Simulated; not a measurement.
**PtTe: single-point calculation**

- system: PtTe (C2/m, 4 atoms in the cell)
- method: DFT PBE+D3(BJ), scalar-relativistic, plane waves, PAW, no spin polarisation

The structure derives from an entry of the Crystallography Open Database. It belongs to a series of runs on one base structure; here: band edges of the strained film's bulk. Figures and captions count atoms from 1; the log counts them from 0 in places.

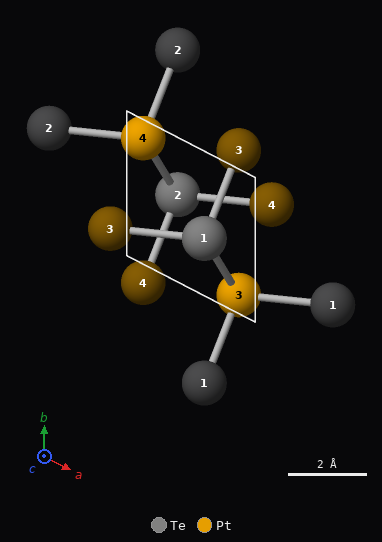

Figure 1. The structure as given in the input (ball-and-stick view of the cell of the calculation, along the c axis; neighbours outside the cell are drawn fainter; atoms are numbered from 1 in the order of the input). An atom can appear more than once, as a periodic image.

## Results in brief

| quantity | value |
| --- | --- |
| outcome | converged |
| space group (tolerance 0.01 Å) | C2/m (12) |
| electrons treated | 68 |
| free energy | −39009.5269 eV |
| Fermi energy | 15.202 eV |
| gap on the k-point mesh | none (metallic) |
| pressure | 2.38 GPa |
| largest force (length of the vector) | under 0.001 eV/Å |
| hardware | 4 threads of Intel Xeon (Granite Rapids), 32 GiB of memory available, shared host |
| wall time | 3.2 s (CPU time 12 s) |
| peak memory | 0.67 GiB |

## Remarks

Spin–orbit coupling is left out, which matters for Pt.

## The input
```yaml
crystal:
  lattice:
    - [3.8668669145, 3.2596e-06, -0.0066077939]
    - [-1.9334306343, 3.3488066108, 0.0066077939]
    - [-1.944986657, 1.12293857, 6.7886815758]
  atoms:
    - { symbol: Te, position: [0.6035946762, 0.3964053238, 0.8067388912] }
    - { symbol: Te, position: [0.3964053238, 0.6035946762, 0.1932611088] }
    - { symbol: Pt, position: [0.8717707834, 0.1282292166, 0.6132040684] }
    - { symbol: Pt, position: [0.1282292166, 0.8717707834, 0.3867959316] }
basis:
  ecutwfc: 420
kpoints:
  mp_grid: { grid: [9, 9, 5] }
hamiltonian:
  xc: pbe
  dispersion: d3bj
scf:
  occupations: { method: gaussian, width: 0.1 }
output:
  forces: true
  stress: true
  eigenvalues: true
  write_density: true
  write_potential: true
  elf: true
  volumetric_format: npy
```

Command:
```bash
dft run input.yaml --threads 4 --pin off --max-ram 10240MiB --backend cpu --events-out ev --progress --plain --runs-dir out
```

## The program's output
```
Engine: dft, x86_64-unknown-linux-gnu
Pseudopotentials: kind: paw
Pseudopotential: Te, paw, valence charge 16, recommended cutoff 420 eV (normal), Te.paw
Pseudopotential: Pt, paw, valence charge 18, recommended cutoff 420 eV (normal), Pt.paw
Functional definition: PBE
  parameter kappa = 0.804
  parameter beta = 0.06672455060314922
  exchange = pbe_x(kappa = kappa, mu = beta*pi^2/3)
  correlation = pbe_c(beta = beta)
Crystal: 4 atoms, lattice volume = 87.852 Å³
Basis set: ecut = 420 eV, 1721 PW (Γ), exchange–correlation on 54×54×96 points (8 copies of the dense FFT grid, shifted against one another)
Bands: 41, of which v1, the nominal top of the filled ones, is band 34 counted from 1 (33 counted from 0)
Symmetry: 4 space group operations
Space group: C2/m (ITA 12), of the structure as read, at distance tolerance 4.4e-5 Å
k-points: 115 of 405
Non-local potential: Te, projectors of the file, l = 0: 2, l = 1: 2, l = 2: 2, l = 3: 2
Non-local potential: Pt, projectors of the file, l = 0: 3, l = 1: 2, l = 2: 2, l = 3: 1
PAW form: soft (Blöchl's): semilocal exchange-correlation on the pseudo side does not see the compensation charge
PAW one-centre angular grid: Te, 590 points (default); XC on 64 Gauss nodes
PAW one-centre angular grid: Pt, 590 points (default); XC on 64 Gauss nodes
Initial density: superposition of atomic densities (neutral atoms: chi_scale 0, normalization atom), corrected by the library's trained network
Initial wavefunctions: pseudopotential atomic-orbital guess
Functional: x = pbe(κ = 0.804, μ = 0.2195149727645171), c = pbe(β = 0.06672455060314922)
SCF iter   1: F=—  HF=-39009.527532 eV  |F-HF|=—  |Δ(HF+E_count)|=         —  Δρ=4.50e-3  dr2=1.62e-2  ethr=1.77e-3  ⟨swp⟩=6.6  Hψ=18807  notcnv=0  defer=21
preconditioner: auto → LDOS  [metal: Δε(μ)=0.021 eV  Ē_g=8.869 eV  σ=0.100 eV  W_gap=0.12  n_scr=28 (ndim 8)  ℏωp=22.4 eV  f_vac=0.011  D(μ)=1.82/eV (n_scr^D=10)  β→1.0]
SCF iter   2: F=—  HF=-39009.528296 eV  |F-HF|=—  |Δ(HF+E_count)|=   7.64e-4  Δρ=2.27e-3  dr2=5.16e-3  ethr=2.38e-5  ⟨swp⟩=2.0  Hψ=8832  notcnv=0  defer=52
preconditioner: auto → Kerker (q_TF=auto, 2.614 Å⁻¹)  [metal: Δε(μ)=0.037 eV  Ē_g=8.853 eV  σ=0.100 eV  W_gap=0.20  n_scr=28 (ndim 8)  ℏωp=22.4 eV  f_vac=0.010  D(μ)=1.91/eV (n_scr^D=16)  β→0.5]
SCF iter   3: F=—  HF=-39009.526767 eV  |F-HF|=—  |Δ(HF+E_count)|=   1.53e-3  Δρ=6.46e-4  dr2=2.86e-4  ethr=7.58e-6  ⟨swp⟩=2.0  Hψ=7442  notcnv=0  defer=52
SCF iter   4: F=—  HF=-39009.526852 eV  |F-HF|=—  |Δ(HF+E_count)|=   8.58e-5  Δρ=1.35e-4  dr2=3.06e-5  ethr=4.20e-7  ⟨swp⟩=2.0  Hψ=6273  notcnv=0  defer=52
SCF iter   5: F=—  HF=-39009.526864 eV  |F-HF|=—  |Δ(HF+E_count)|=   1.13e-5  Δρ=4.23e-5  dr2=4.69e-6  ethr=4.50e-8  ⟨swp⟩=2.0  Hψ=6202  notcnv=0  defer=52
SCF iter   6: F=—  HF=-39009.526865 eV  |F-HF|=—  |Δ(HF+E_count)|=   6.85e-7  Δρ=1.49e-5  dr2=5.02e-7  ethr=6.90e-9  ⟨swp⟩=2.0  Hψ=6295  notcnv=0  defer=52
SCF iter   7: F=-39009.526865 eV  HF=-39009.526865 eV  |F-HF|=1.07e-8  |Δ(HF+E_count)|=   8.04e-8  Δρ=5.26e-6  dr2=5.65e-8  ethr=1.47e-10  ⟨swp⟩=14.1  Hψ=35459  notcnv=0
SCF 1 converged in 7 iterations: F = -39009.526865 eV  dr2 = 5.65e-8
  greatest PAW one-centre occupation: 1.000 electrons in one spin orbital (limit 2), on the Pt atom at site 3 (counted from 0), in its partial waves of l = 0
```

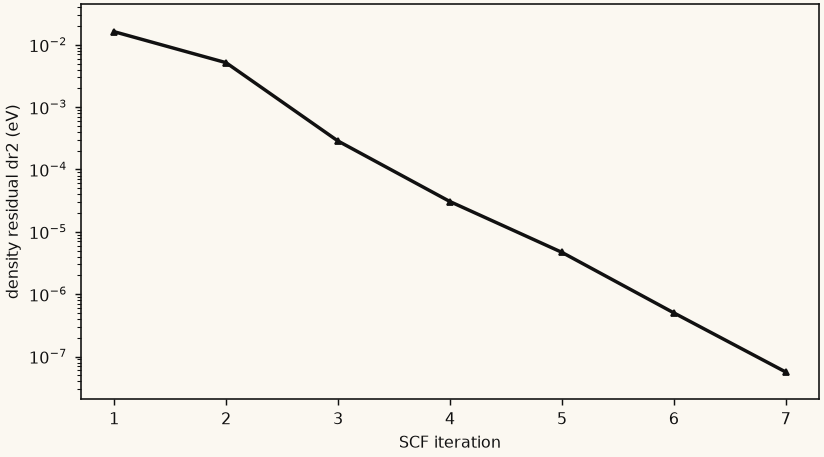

Figure 2. Convergence of the self-consistent field: density residual dr2 against the SCF iteration. The residual falls at every step.

```
SCF converged after 7 iterations
Free energy (F): -39009.526865 eV
Harris-Foulkes:  -39009.526865 eV  (|F-HF|=1.07e-8)
Internal energy: -39009.517455 eV  (E = F + TS)
E sigma→0 (E₀):  -39009.522160 eV
Entropy (-TS):   -0.009410 eV (-2.352 meV/atom)
Fermi energy:    15.202221 eV
--- Per-component energies (eV) ---
  E_band       = -883.873082
  E_kinetic    = 1643.113108
  E_local      = -6654.963691  (includes V_loc(G=0)·N_el)
  E_nonlocal   = -221.378372
  E_hartree    = 3253.430077
  E_xc         = -774.918804
  E_vxc        = -817.758273  (∫ρ·V_xc dr)
  E_paw        = -28234.284091  (= ΣΔE_a)
  E_vpaw       = -1339.755994  (= ΣTr[D̂ρ^β])
  E_aug_tail   = -0.000023  (compensation charges beyond the density's cutoff)
  E_ewald      = -8018.110880
  E_disp       = -2.404778  (pairwise vdW)
  E_smearing   = -0.009410  (= −TS)
  E_closure    = 0.000000  (closes the sum)
  Σ components = -39009.526865   (vs F -39009.526865, Δ=0.00e0)
--- Forces (eV/Å), atoms counted from 1 ---
  atom   1  Te     0.00007396    -0.00004270    -0.00049126
  atom   2  Te    -0.00007396     0.00004270     0.00049126
  atom   3  Pt     0.00002198    -0.00001269     0.00044466
  atom   4  Pt    -0.00002198     0.00001269    -0.00044466
  max |Σ_I F_I| component: 0.00e0 eV/Å
--- Stress (GPa, compression-positive) ---
        3.553516       0.014116      -0.009140
        0.014116       3.569816       0.005277
       -0.009141       0.005277       0.003352
  P = ⅓ Tr σ = 2.3756 GPa (23.756 kbar)
--- Band table (eV; the first three rows and the last of 115) ---
  k-point 0: bands = ["-83.1841", "-83.1610", "-37.5219", "-37.5198", "-37.4110", "-37.3931", "-37.3889", "-37.2901", "-22.2076", "-22.2031", "-22.1998", "-22.1983", "-22.1794", "-22.1768", "-22.1741", "-22.1731", "-22.1675", "-22.1669", "1.6673", "3.3075", "8.1162", "9.7563", "9.7649", "10.5699", "10.5754", "10.6182", "12.2120", "12.2184", "13.1889", "13.1990", "13.4411", "15.8904", "15.9337", "15.9413", "16.1707", "18.1378", "18.1737", "20.0656", "21.4537", "22.0299", "22.0558"]
  k-point 1: bands = ["-83.1841", "-83.1610", "-37.5219", "-37.5198", "-37.4110", "-37.3931", "-37.3889", "-37.2902", "-22.2076", "-22.2031", "-22.1998", "-22.1983", "-22.1794", "-22.1769", "-22.1740", "-22.1731", "-22.1681", "-22.1664", "1.7652", "3.1012", "8.4759", "9.7674", "9.7741", "10.5482", "10.5526", "10.5629", "12.2073", "12.2181", "13.1997", "13.2094", "13.4417", "14.5136", "16.0500", "16.0808", "17.5135", "17.8537", "17.8777", "20.0554", "21.1560", "22.2240", "22.2366"]
  k-point 2: bands = ["-83.1841", "-83.1610", "-37.5219", "-37.5198", "-37.4110", "-37.3931", "-37.3889", "-37.2902", "-22.2075", "-22.2030", "-22.1998", "-22.1983", "-22.1795", "-22.1769", "-22.1740", "-22.1730", "-22.1685", "-22.1659", "2.0095", "2.7003", "9.2200", "9.7869", "9.7903", "10.3559", "10.5123", "10.5139", "12.2034", "12.2210", "13.2119", "13.2205", "13.2916", "13.5470", "16.4740", "16.4818", "17.2574", "17.2681", "18.5907", "20.0661", "20.4071", "22.4217", "22.4378"]
  k-point 114: bands = ["-83.1767", "-83.1683", "-37.5378", "-37.5267", "-37.4824", "-37.3801", "-37.3121", "-37.2982", "-22.2040", "-22.2024", "-22.1991", "-22.1947", "-22.1823", "-22.1777", "-22.1770", "-22.1696", "-22.1638", "-22.1619", "3.1970", "3.7287", "8.6171", "8.9924", "10.1867", "10.3305", "11.0590", "11.3010", "11.6490", "12.2270", "12.3925", "12.7571", "12.7751", "12.9892", "13.3125", "14.2918", "15.3164", "17.0813", "18.2337", "19.7902", "20.1798", "21.5137", "22.2707"]
```

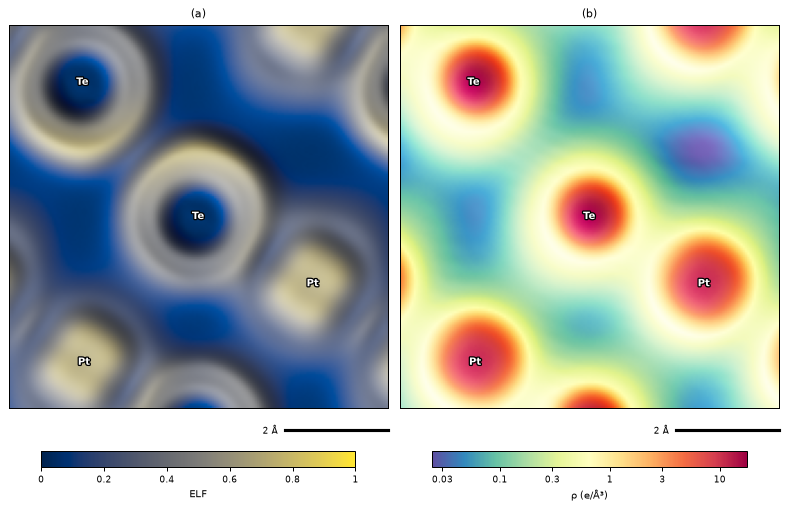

Figure 3. (a) electron localisation function; (b) valence electron density on the (010) plane of the conventional cell. Te–Pt (2.59 Å): ρ at the midpoint is about 0.56 e/Å³; the ELF is about 0.45 at the midpoint. Away from the nuclei the density in this plane falls to 0.02 e/Å³ at its lowest. The strong features right at Pt lie inside the PAW spheres (semicore, d or f shells) and say nothing about bonding. In a PAW calculation such maps are meaningful between the atoms, not at the nuclei.

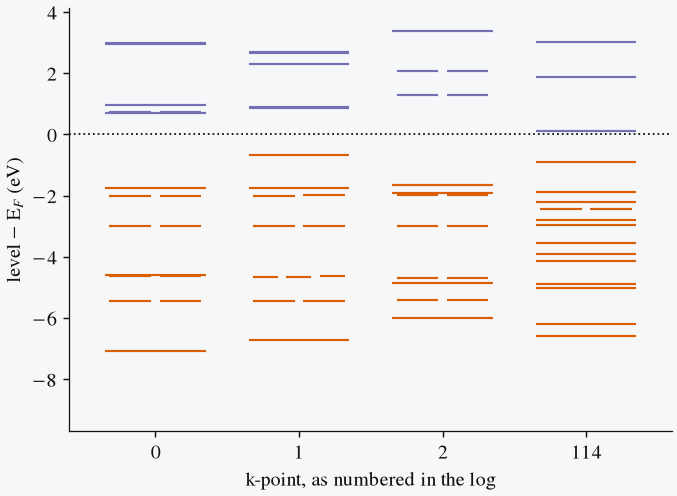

Figure 4. Kohn–Sham levels near the Fermi level (dotted) at the few k-points that the log prints; levels within 0.02 eV of each other stand side by side. The system is metallic on the full mesh.
